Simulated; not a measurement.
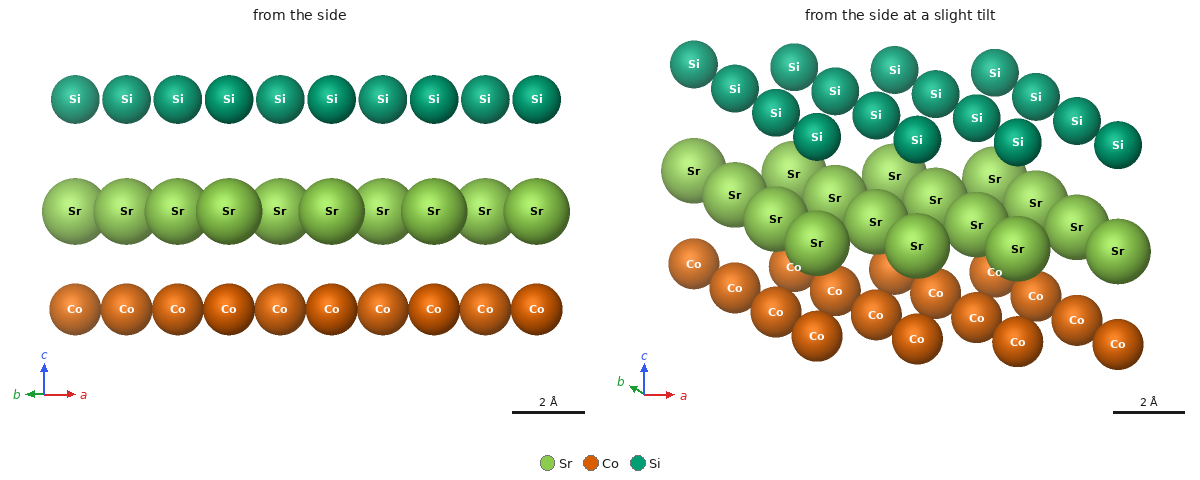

A spheres-only picture of a periodic slab, seen from the side and from the side at a slight tilt. The surface normal points up in side views; the vacuum is left out. 3×3 cells are drawn in the plane, with atoms at the edges repeated.

The cell holds 1 Sr, 1 Co, 1 Si.

Question: What do the upper and lower surfaces expose?

Answer: The top face ends in Si, the bottom face in Co. The faces differ, so the slab can carry a dipole.

Question: What is the slab's thickness, atom centre to atom centre?

Answer: About 6 Å from the lowest to the highest atom.

Question: Give the sequence of planes from the top.

Answer: Three planes: Si / Sr / Co.

Starting structure: a structure type filled with these elements by a generator (whether the compound takes this form wasn't checked). This is the structure after a relaxation with DFT PBE, scalar-relativistic, plane waves, PAW.

Cost: the PBE cell relaxation behind this (3 atoms in its input) took 8.2 min of wall time on one thread of Intel Xeon Platinum 8175M (Skylake/Cascade Lake), with a peak memory of 0.76 GiB. The host was shared with other jobs. The program was a development build.
